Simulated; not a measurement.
# AlN (P6_3mc): N_i (6-fold void), q = −1

Aim: the structure, spin and electronic states of N_i (6-fold void) in AlN (P6_3mc) with charge −1. The model is a cell of 72 host atoms with 1 N put in.

Program: an electronic-structure code. Level of theory: plane-wave PAW DFT, r2SCAN and PBEsol; relaxation and single points of a defect supercell at fixed charge in a uniform background. Results are calculated unless marked as measured.

## Step 1: Starting point

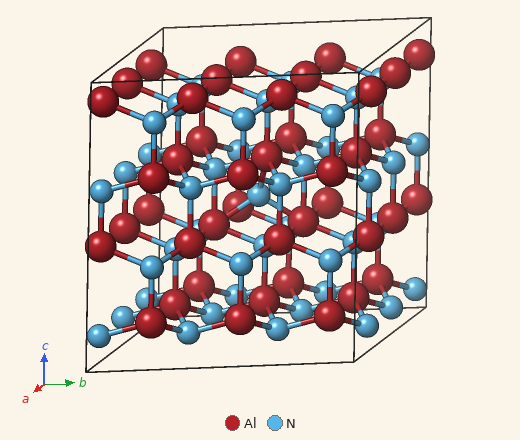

The starting structure, seen slightly off an axis (aluminium red, nitrogen blue). Some periodic images of atoms are drawn too.

The cell holds 73 atoms: 36 Al and 37 N. Cell: a = 9.320 Å, b = 9.320 Å, c = 9.956 Å, α = 90.0°, β = 90.0°, γ = 120.0°. It derives from AlN (space group P6_3mc). Nearest the centre at fractional (0.768, 0.717, 0.095): N73 at 0.00 Å, N71 at 1.82 Å, Al65 at 1.82 Å, Al62 at 1.82 Å, N60 at 1.82 Å, Al70 at 1.82 Å, N68 at 1.82 Å, N39 at 2.78 Å. The cell carries charge −1.

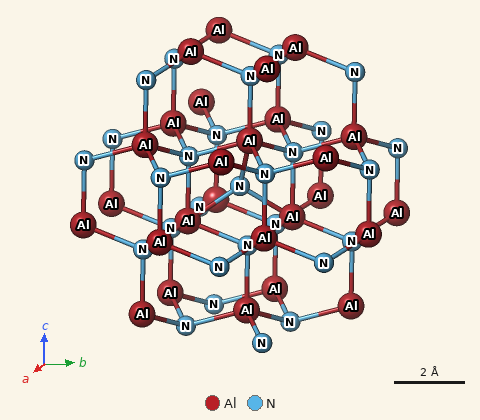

The atoms within 5 Å of the centre.

Structure file:

```xyz
73
Lattice="9.3196 0.0000 0.0000 -4.6598 8.0710 0.0000 0.0000 0.0000 9.9565" Properties=species:S:1:pos:R:3 pbc="T T T"
Al    1.5533    0.8968    2.4852
Al    0.0000    1.7936    4.9743
N     1.5533    0.8968    4.3848
N     0.0000    1.7936    1.8957
Al    1.5533    0.8968    7.4634
Al    0.0000    1.7936    9.9525
N     1.5533    0.8968    9.3631
N     0.0000    1.7936    6.8739
Al    0.0000    3.5871    2.4852
Al   -1.5533    4.4839    4.9743
N     0.0000    3.5871    4.3848
N    -1.5533    4.4839    1.8957
Al    0.0000    3.5871    7.4634
Al   -1.5533    4.4839    9.9525
N     0.0000    3.5871    9.3631
N    -1.5533    4.4839    6.8739
Al   -1.5533    6.2774    2.4852
Al   -3.1065    7.1742    4.9743
N    -1.5533    6.2774    4.3848
N    -3.1065    7.1742    1.8957
Al   -1.5533    6.2774    7.4634
Al   -3.1065    7.1742    9.9525
N    -1.5533    6.2774    9.3631
N    -3.1065    7.1742    6.8739
Al    4.6598    0.8968    2.4852
Al    3.1065    1.7936    4.9743
N     4.6598    0.8968    4.3848
N     3.1065    1.7936    1.8957
Al    4.6598    0.8968    7.4634
Al    3.1065    1.7936    9.9525
N     4.6598    0.8968    9.3631
N     3.1065    1.7936    6.8739
Al    3.1065    3.5871    2.4852
Al    1.5533    4.4839    4.9743
N     3.1065    3.5871    4.3848
N     1.5533    4.4839    1.8957
Al    3.1065    3.5871    7.4634
Al    1.5533    4.4839    9.9525
N     3.1065    3.5871    9.3631
N     1.5533    4.4839    6.8739
Al    1.5533    6.2774    2.4852
Al    0.0000    7.1742    4.9743
N     1.5533    6.2774    4.3848
N     0.0000    7.1742    1.8957
Al    1.5533    6.2774    7.4634
Al    0.0000    7.1742    9.9525
N     1.5533    6.2774    9.3631
N     0.0000    7.1742    6.8739
Al    7.7663    0.8968    2.4852
Al    6.2130    1.7936    4.9743
N     7.7663    0.8968    4.3848
N     6.2130    1.7936    1.8957
Al    7.7663    0.8968    7.4634
Al    6.2130    1.7936    9.9525
N     7.7663    0.8968    9.3631
N     6.2130    1.7936    6.8739
Al    6.2130    3.5871    2.4852
Al    4.6598    4.4839    4.9743
N     6.2130    3.5871    4.3848
N     4.6598    4.4839    1.8957
Al    6.2130    3.5871    7.4634
Al    4.6598    4.4839    9.9525
N     6.2130    3.5871    9.3631
N     4.6598    4.4839    6.8739
Al    4.6598    6.2774    2.4852
Al    3.1065    7.1742    4.9743
N     4.6598    6.2774    4.3848
N     3.1065    7.1742    1.8957
Al    4.6598    6.2774    7.4634
Al    3.1065    7.1742    9.9525
N     4.6598    6.2774    9.3631
N     3.1065    7.1742    6.8739
N     3.8169    5.7908    0.9459
```

Screening for the image-charge correction: ε∞ = (4.49, 4.49, 4.72), ε0 = (8.15, 8.15, 9.65), computed on the host (DFPT, PBEsol, on the r2SCAN cell), and a cell off the functional's own equilibrium shifts the ionic part.

The cell's shortest repeat is 9.3 Å.

## Step 2: Relaxation, r2SCAN

Random displacements of about 0.05 Å break the site symmetry at the start, so that the relaxation can reach a distorted minimum if there is one. Forces are taken at one point at (¼, ¼, ¼). The cell holds 1 electron more than the neutral one, with a uniform background that keeps it neutral on the whole.

qm1.relax/input.yaml

```yaml
crystal:
  lattice:
    - [3.10652185, 3.0e-08, 0.0]
    - [-1.55326095, 2.69032682, 0.0]
    - [0.0, 0.0, 4.97823886]
  atoms:
    - { symbol: Al, position: [0.66666667, 0.33333333, 0.49920333] }
    - { symbol: Al, position: [0.33333333, 0.66666667, 0.99920333] }
    - { symbol: "N", position: [0.66666667, 0.33333333, 0.88079667] }
    - { symbol: "N", position: [0.33333333, 0.66666667, 0.38079667] }
  supercell: [3, 3, 2]
  defects:
    - { interstitial: { symbol: "N", position: [0.768304, 0.717485, 0.095] } }
total_charge: -1
basis:
  ecutwfc: 500
  xc_grid: 2
hamiltonian:
  xc: r2scan
  pseudopotentials: { kind: paw, paw: { folder: soft_1 } }
kpoints:
  mp_grid: { grid: [1, 1, 1], shift: [0.25, 0.25, 0.25] }
scf:
  occupations: { method: fixed }
  max_iter: 80
output:
  forces: true
  charged_corrections: { epsilon: [4.49, 4.49, 4.72], static_epsilon: [8.15, 8.15, 9.65] }
relax:
  f_tol: 0.02
  max_steps: 80
  random_displacement: { amplitude: 0.05, seed: 4080 }
checkpoint:
  write: "../qm1.relax.run"
  compress: false
  write_wavefunctions: true
  write_every: 100000
```

Launch:

```
$ dft run input.yaml --threads 4 --pin off --max-ram 15073MiB --backend cpu --events-out ev --progress --plain --runs-dir out
```

Numbers of over 12 decimals in the logs are rounded to 6 here.

Output:

```text
[... repeated set-up lines and file paths are left out, and long positions are rounded to six places ...]
Engine: dft, aarch64-unknown-linux-gnu
Pseudopotentials: kind: paw
Pseudopotential: Al, paw, valence charge 3, recommended cutoff 500 eV (meta_gga), soft_1/Al.paw
Pseudopotential: N, paw, valence charge 5, recommended cutoff 500 eV (meta_gga), soft_1/N.paw
Functional definition: r2SCAN
  parameter k0 = 0.174
  parameter k1 = 0.065
  parameter a1 = 4.9479
  exchange = r2scan_x(k0 = k0, k1 = k1, a1 = a1)
  correlation = r2scan_c
Crystal: 73 atoms, lattice volume = 748.907 Å³
Basis set: ecut = 500 eV, 18913 PW (Γ), exchange–correlation on 144×144×150 points (8 copies of the dense FFT grid, shifted against one another)
Bands: 220, of which v1, the nominal top of the filled ones, is band 147 counted from 1 (146 counted from 0)
Symmetry: 1 space group operations
k-points: 1
Non-local potential: Al, projectors of the file, l = 0: 2, l = 1: 2, l = 2: 1
Non-local potential: N, projectors of the file, l = 0: 2, l = 1: 2, l = 2: 1
PAW form: soft (Blöchl's): semilocal exchange-correlation on the pseudo side does not see the compensation charge
PAW frozen core: Al, regenerated for the run's functional (the file was generated under x = pbe(κ = 0.804, μ = 0.219515), c = pbe(β = 0.066725))
PAW frozen core: N, regenerated for the run's functional (the file was generated under x = pbe(κ = 0.804, μ = 0.219515), c = pbe(β = 0.066725))
PAW one-centre angular grid: Al, 302 points (default); XC on 160 Gauss nodes
PAW one-centre angular grid: N, 302 points (default); XC on 160 Gauss nodes
Initial density: superposition of atomic densities (chi_scale 0.1, normalization cell, long waves kept (reshape's long-wave potential 0.18 eV rms))
Initial wavefunctions: pseudopotential atomic-orbital guess
Functional: x = r2scan, c = r2scan; τ floored in thin density (d = 2e-4 eV/Å³)
SCF iter   1: F=—  HF=-33822.836745 eV  |F-HF|=—  |Δ(HF+E_count)|=         —  Δρ=1.34e-1  dr2=1.62e2  dr2_τ=1.96e1  ethr=3.10e-3  ⟨swp⟩=6.0  Hψ=752  notcnv=0  defer=70
preconditioner: auto → Resta (q_TF=auto, 2.335 Å⁻¹)  ε∞=3.3  [insulator: Δε(μ)=1.212 eV  Ē_g=15.233 eV  n_scr=156 (ndim 8)  ℏωp=23.3 eV  f_vac=0.000  ε∞_Penn≈3.3]
SCF iter   2: F=—  HF=-33784.277399 eV  |F-HF|=—  |Δ(HF+E_count)|=    3.86e1  Δρ=4.74e-2  dr2=1.14e1  dr2_τ=3.57e0  ethr=3.10e-3  ⟨swp⟩=4.0  Hψ=477  notcnv=0  defer=69
SCF iter   3: F=—  HF=-33787.968253 eV  |F-HF|=—  |Δ(HF+E_count)|=    3.69e0  Δρ=2.41e-2  dr2=2.84e0  dr2_τ=1.62e-1  ethr=3.10e-3  ⟨swp⟩=3.0  Hψ=292  notcnv=0  defer=69
SCF iter   4: F=—  HF=-33788.317316 eV  |F-HF|=—  |Δ(HF+E_count)|=   3.49e-1  Δρ=6.68e-3  dr2=3.92e-1  dr2_τ=5.05e-2  ethr=9.66e-4  ⟨swp⟩=2.0  Hψ=268  notcnv=0  defer=70
SCF iter   5: F=—  HF=-33788.247430 eV  |F-HF|=—  |Δ(HF+E_count)|=   6.99e-2  Δρ=1.61e-3  dr2=1.40e-2  dr2_τ=1.84e-3  ethr=1.33e-4  ⟨swp⟩=3.0  Hψ=378  notcnv=0  defer=71
SCF iter   6: F=—  HF=-33788.247896 eV  |F-HF|=—  |Δ(HF+E_count)|=   4.66e-4  Δρ=4.94e-4  dr2=1.84e-3  dr2_τ=2.35e-4  ethr=4.77e-6  ⟨swp⟩=2.0  Hψ=300  notcnv=0  defer=71
SCF iter   7: F=—  HF=-33788.247394 eV  |F-HF|=—  |Δ(HF+E_count)|=   5.02e-4  Δρ=1.81e-4  dr2=2.77e-4  dr2_τ=2.00e-5  ethr=6.26e-7  ⟨swp⟩=2.0  Hψ=299  notcnv=0  defer=71
SCF iter   8: F=—  HF=-33788.247383 eV  |F-HF|=—  |Δ(HF+E_count)|=   1.08e-5  Δρ=4.60e-5  dr2=1.41e-5  dr2_τ=1.87e-6  ethr=9.42e-8  ⟨swp⟩=2.0  Hψ=296  notcnv=0  defer=71
SCF iter   9: F=-33788.247380 eV  HF=-33788.247382 eV  |F-HF|=2.08e-6  |Δ(HF+E_count)|=   6.43e-7  Δρ=2.08e-5  dr2=3.27e-6  dr2_τ=4.48e-7  ethr=3.40e-9  ⟨swp⟩=4.0  Hψ=521  notcnv=0
SCF 1 converged in 9 iterations: F = -33788.247380 eV  dr2 = 3.27e-6
  greatest PAW one-centre occupation: 0.877 electrons in one spin orbital (limit 2), on the N atom at site 72 (counted from 0), in its partial waves of l = 0
relax step   1: F+E_penalty+E_count = -33788.24738013 eV  Δ(F+E_penalty+E_count) = +0.000e0 eV  max|allowed force component| = 1.006e1 eV/Å  Δτ_max = 0.0000 Å  (9 SCF iters, dr2 threshold 1.00e-5 eV, accepted)
[... the SCF cycles and remarks between the steps are left out from here to the last step ...]
relax step   2: F+E_penalty+E_count = -33793.44040639 eV  Δ(F+E_penalty+E_count) = -5.193e0 eV  max|allowed force component| = 5.997e0 eV/Å  Δτ_max = 0.1679 Å  (6 SCF iters, dr2 threshold 1.00e-4 eV, accepted)
relax step   3: F+E_penalty+E_count = -33795.44081920 eV  Δ(F+E_penalty+E_count) = -2.000e0 eV  max|allowed force component| = 2.355e0 eV/Å  Δτ_max = 0.2000 Å  (6 SCF iters, dr2 threshold 1.00e-4 eV, accepted)
relax step   4: F+E_penalty+E_count = -33796.28148556 eV  Δ(F+E_penalty+E_count) = -8.407e-1 eV  max|allowed force component| = 1.426e0 eV/Å  Δτ_max = 0.1727 Å  (6 SCF iters, dr2 threshold 1.00e-4 eV, accepted)
relax step   5: F+E_penalty+E_count = -33796.85038455 eV  Δ(F+E_penalty+E_count) = -5.689e-1 eV  max|allowed force component| = 7.818e-1 eV/Å  Δτ_max = 0.2000 Å  (6 SCF iters, dr2 threshold 1.00e-4 eV, accepted)
relax step   6: F+E_penalty+E_count = -33797.14739687 eV  Δ(F+E_penalty+E_count) = -2.970e-1 eV  max|allowed force component| = 8.714e-1 eV/Å  Δτ_max = 0.2000 Å  (6 SCF iters, dr2 threshold 1.00e-4 eV, accepted)
relax step   7: F+E_penalty+E_count = -33797.37627243 eV  Δ(F+E_penalty+E_count) = -2.289e-1 eV  max|allowed force component| = 3.848e-1 eV/Å  Δτ_max = 0.2000 Å  (6 SCF iters, dr2 threshold 1.00e-4 eV, accepted)
relax step   8: F+E_penalty+E_count = -33797.39176245 eV  Δ(F+E_penalty+E_count) = -1.549e-2 eV  max|allowed force component| = 4.416e-1 eV/Å  Δτ_max = 0.1182 Å  (6 SCF iters, dr2 threshold 2.89e-5 eV, accepted)
relax step   9: F+E_penalty+E_count = -33797.41267686 eV  Δ(F+E_penalty+E_count) = -2.091e-2 eV  max|allowed force component| = 5.264e-2 eV/Å  Δτ_max = 0.0355 Å  (5 SCF iters, dr2 threshold 3.80e-5 eV, accepted)
relax step  10: F+E_penalty+E_count = -33797.41312147 eV  Δ(F+E_penalty+E_count) = -4.446e-4 eV  max|allowed force component| = 2.526e-2 eV/Å  Δτ_max = 0.0043 Å  (5 SCF iters, accepted)
SCF iter   1: F=—  HF=-33797.413678 eV  |F-HF|=—  |Δ(HF+E_count)|=         —  Δρ=1.40e-4  dr2=6.71e-5  dr2_τ=1.78e-4  ethr=1.64e-7  ⟨swp⟩=4.0  Hψ=428  notcnv=0  defer=71
SCF iter   2: F=—  HF=-33797.413170 eV  |F-HF|=—  |Δ(HF+E_count)|=   5.08e-4  Δρ=6.71e-5  dr2=1.46e-5  dr2_τ=1.66e-6  ethr=2.28e-8  ⟨swp⟩=2.0  Hψ=375  notcnv=0  defer=67
SCF iter   3: F=—  HF=-33797.413168 eV  |F-HF|=—  |Δ(HF+E_count)|=   1.26e-6  Δρ=1.79e-5  dr2=1.40e-6  dr2_τ=2.93e-7  ethr=4.96e-9  ⟨swp⟩=2.0  Hψ=300  notcnv=0  defer=67
SCF iter   4: F=-33797.413168 eV  HF=-33797.413168 eV  |F-HF|=2.15e-8  |Δ(HF+E_count)|=   4.36e-8  Δρ=4.54e-6  dr2=8.33e-8  dr2_τ=1.05e-8  ethr=3.40e-11  ⟨swp⟩=3.0  Hψ=782  notcnv=0
SCF 11 converged in 4 iterations: F = -33797.413168 eV  dr2 = 8.33e-8
relax step  11: F+E_penalty+E_count = -33797.41316824 eV  Δ(F+E_penalty+E_count) = -4.677e-5 eV  max|allowed force component| = 4.319e-3 eV/Å  Δτ_max = 0.0025 Å  (4 SCF iters, accepted)
NSCF: frozen V_eff on 1 k-points
the band table was solved once a step of the walk had ended and its energy, with any forces and stress, was formed, with the checks that follow a solve (1189 applications of the Hamiltonian). They found nothing against the state; [...]
iter 1 solved again at ethr=2.84e-11 eV; its pass at ethr=3.10e-3 eV (dr2=8.34e-8 eV) is discarded
SCF iter   1: F=—  HF=-33797.413168 eV  |F-HF|=—  |Δ(HF+E_count)|=         —  Δρ=4.54e-6  dr2=8.34e-8  dr2_τ=1.05e-8  ethr=2.84e-11  ⟨swp⟩=1.0  Hψ=610  notcnv=0
SCF iter   2: F=-33797.413168 eV  HF=-33797.413168 eV  |F-HF|=1.09e-8  |Δ(HF+E_count)|=   2.15e-8  Δρ=2.56e-6  dr2=2.76e-8  dr2_τ=1.33e-9  ethr=2.84e-11  ⟨swp⟩=4.0  Hψ=519  notcnv=0
SCF 12 converged in 2 iterations: F = -33797.413168 eV  dr2 = 2.76e-8
NSCF: frozen V_eff on 1 k-points
the band table was solved once a step of the walk had ended and its energy, with any forces and stress, was formed, with the checks that follow a solve (807 applications of the Hamiltonian). They found nothing against the state; [...]
SCF converged after 2 iterations
Free energy (F): -33797.413168 eV
Harris-Foulkes:  -33797.413168 eV  (|F-HF|=1.09e-8)
Internal energy: -33797.413168 eV  (E = F + TS)
E sigma→0 (E₀):  -33797.413168 eV
Fermi energy:    8.411414 eV
--- Per-component energies (eV) ---
  E_band       = 443.198879
  E_kinetic    = 5844.620543
  E_local      = -7846.028511  (includes V_loc(G=0)·N_el)
  E_nonlocal   = 1610.138849
  E_hartree    = 2931.145886
  E_xc         = -3541.479864
  E_vxc        = -4349.837505  (∫ρ·V_xc dr)
  E_paw        = -21912.379911  (= ΣΔE_a)
  E_vpaw       = -910.446800  (= ΣTr[D̂ρ^β])
  E_aug_tail   = 0.000385  (compensation charges beyond the density's cutoff)
  E_vtau       = 232.460223  (kinetic-family band-sum trace: ∫τ·v_τ [+ j·A + Jᵃ·Aᵃ] dr)
  E_ewald      = -10880.172755
  E_core_change = -3.257789  (= ΣΔE_core)
  E_smearing   = -0.000000  (= −TS)
  E_closure    = -0.000000  (closes the sum)
  E_deformation_potential = -17.387819  (in the stress; not in F)
  Σ components = -33797.413168   (vs F -33797.413168, Δ=0.00e0)
--- Forces (eV/Å), atoms counted from 1 ---
  atom   1  Al    -0.00024215     0.00019866     0.00116681
  atom   2  Al     0.00017627     0.00055819     0.00083412
  [... 30 atoms left out ...]
  atom  33  Al    -0.00004208     0.00049267     0.00115061
  [... 5 atoms left out ...]
  atom  39  N      0.00044756     0.00132131     0.00095626
  [... 7 atoms left out ...]
  atom  47  N      0.00009761    -0.00024132     0.00106229
  [... 12 atoms left out ...]
  atom  60  N     -0.00011174     0.00016430    -0.00011296
  [... 1 atom left out ...]
  atom  62  Al     0.00048742    -0.00217835     0.00150247
  [... 2 atoms left out ...]
  atom  65  Al     0.00157666    -0.00054627     0.00520835
  [... 2 atoms left out ...]
  atom  68  N      0.00234231    -0.00133013    -0.00043787
  [... 1 atom left out ...]
  atom  70  Al    -0.00008507     0.00030542    -0.00117168
  atom  71  N     -0.00144391     0.00057197     0.00000773
  [... 1 atom left out ...]
  atom  73  N     -0.00315215     0.00197206     0.00058444
  max |Σ_I F_I| component: 6.58e-2 eV/Å
--- Charged-cell corrections in eV (Makov–Payne, q = -1.000 e, ε = [8.150, 8.150, 9.650]) ---
  F (periodic)     = -33797.413168  (uncorrected; the corrections below are reported, never added to it)
  E_corr1          = +0.262777  (monopole, q²α_M/2ε̄L, of the cell on which ε is isotropic)
  F Makov-Payne    = -33797.150391  (F + E_corr1; no measured alignment; for a localised charge, not one spread in a band: unchecked)
  no potential alignment in this run, which stands beside a crystal: run the host's input off dft write-host-input, and read the two finished runs by dft place-levels (neither reads a slab, a wire or a sheet, whose cell leaves a vacuum)
--- Band table (eV) ---
  k-point 0: bands = ["-10.6200", "-8.6802", "-8.4287", "-8.2906", [... 212 left out ...] "17.9822", "18.1456", "18.4867", "18.5623"]
--- Relaxed structure (11 steps of the walk, 11 accepted, 0 SCFs on fresh bases) ---
  F+E_penalty+E_count = -33797.41316824 eV   max|allowed force component| = 4.319e-3 eV/Å
  atoms:
    - { symbol: Al, position: [0.222154, 0.110760, 0.251565] }
    - { symbol: Al, position: [0.111086, 0.222307, 0.503745] }
    [... 30 atoms left out ...]
    - { symbol: Al, position: [0.554238, 0.442845, 0.251588] }
    [... 5 atoms left out ...]
    - { symbol: N, position: [0.556966, 0.446206, 0.941377] }
    [... 7 atoms left out ...]
    - { symbol: N, position: [0.550915, 0.779874, 0.942017] }
    [... 12 atoms left out ...]
    - { symbol: N, position: [0.774125, 0.544625, 0.197429] }
    [... 1 atom left out ...]
    - { symbol: Al, position: [0.780103, 0.556732, 1.003829] }
    [... 2 atoms left out ...]
    - { symbol: Al, position: [0.885966, 0.779038, 0.228061] }
    [... 2 atoms left out ...]
    - { symbol: N, position: [0.767202, 0.897916, 0.208768] }
    [... 1 atom left out ...]
    - { symbol: Al, position: [0.759654, 0.905386, 1.018339] }
    - { symbol: N, position: [0.921189, 0.743849, 0.902454] }
    [... 1 atom left out ...]
    - { symbol: N, position: [0.867622, 0.797170, 0.026168] }
```

Wall time 2.3 min (4 threads of Arm Neoverse V1, shared host); peak memory 1.6 GiB; 9 min of CPU time.

Relaxation path:

| step | energy less that of the first step (eV) | largest force component (eV/Å) |
| --- | --- | --- |
| 1 | 0.0000 | 10.0553 |
| 2 | -5.1930 | 5.9967 |
| 3 | -7.1934 | 2.3551 |
| 4 | -8.0341 | 1.4261 |
| 5 | -8.6030 | 0.7818 |
| 6 | -8.9000 | 0.8714 |
| 7 | -9.1289 | 0.3848 |
| 8 | -9.1444 | 0.4416 |
| 9 | -9.1653 | 0.0526 |
| 10 | -9.1657 | 0.0253 |
| 11 | -9.1658 | 0.0043 |

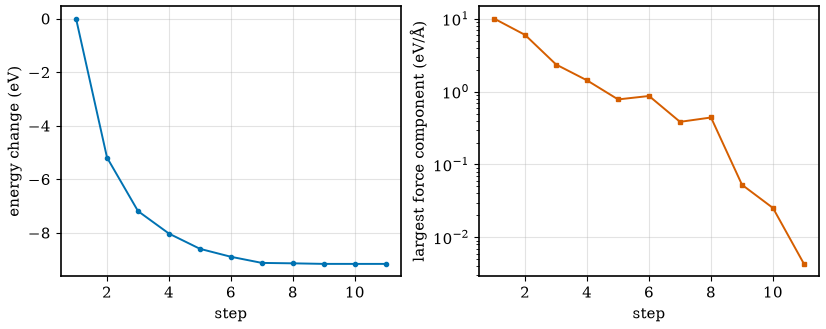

Energy and largest force along the relaxation.

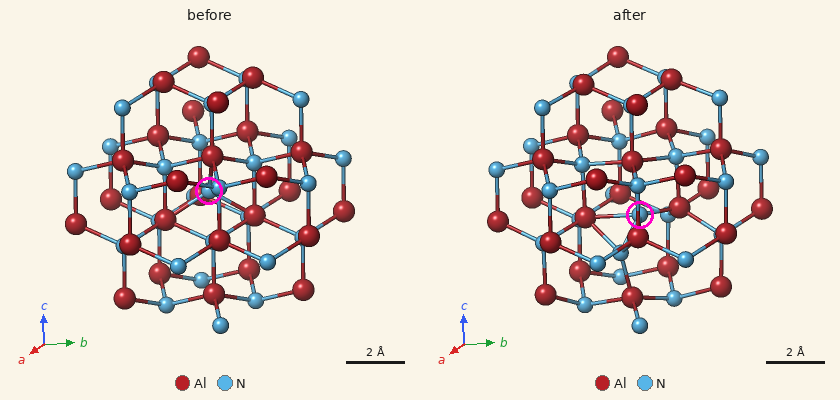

Before and after: the atoms that start within 5 Å of the centre. N73, which moves most, is ringed if it is among them.

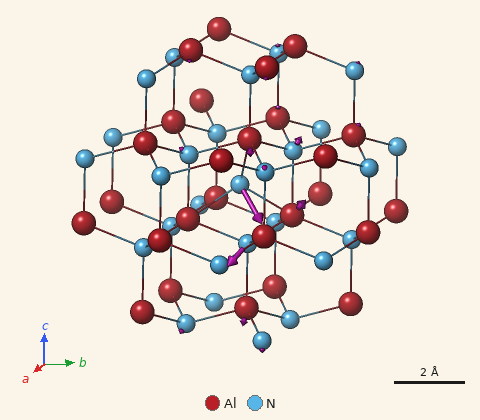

Displacements in the relaxation from the typed sites near the centre, exaggerated, the mean shift taken out; the longest in the cell stands for 1.09 Å.

The atoms that moved most (Å, from the sites as typed, ahead of the random displacement, the mean shift of all atoms taken out):

| atom | dx | dy | dz | length |
| --- | --- | --- | --- | --- |
| N73 | 0.551 | 0.641 | -0.690 | 1.091 |
| N71 | 0.456 | -0.276 | -0.383 | 0.656 |
| Al70 | -0.249 | 0.131 | 0.182 | 0.335 |
| N68 | -0.144 | 0.070 | 0.178 | 0.240 |
| Al65 | -0.037 | 0.008 | -0.219 | 0.222 |
| Al69 | 0.030 | -0.031 | -0.209 | 0.214 |
| N64 | -0.005 | -0.059 | -0.106 | 0.121 |
| N24 | 0.037 | 0.014 | -0.106 | 0.113 |

The largest force component ends at 0.0043 eV/Å, within the tolerance of 0.02 eV/Å. The energy fell by 9.17 eV, counted from the randomly displaced start.

Neighbours of N73 at the end:

| atom | distance (Å) |
| --- | --- |
| N71 | 1.504 |
| Al70 | 1.747 |
| Al62 | 1.977 |
| Al22 | 1.979 |
| Al65 | 2.032 |
| N68 | 2.438 |
| N60 | 2.675 |
| N20 | 2.676 |

Among the atoms that came to bonding distance: N71–N73 1.50 Å (from 1.82).

(Continued in part 2 of 2.)

[Logs are printed without paths, hosts, clocks, repeated set-up lines and the standing remarks that a program may print on its own settings, such as how far it seeks lower states.]

[Hosts, paths, dates, database ids (printed as entryN), source tags and the programs' standing remarks are cut or masked in the printed files.]

[A defect's name tells the site on which it was built; relaxed atoms can leave that site.]

[For some hosts the program warned that the k-mesh of the response run may be too coarse for force constants and the static dielectric constant; such warnings are not shown here.]
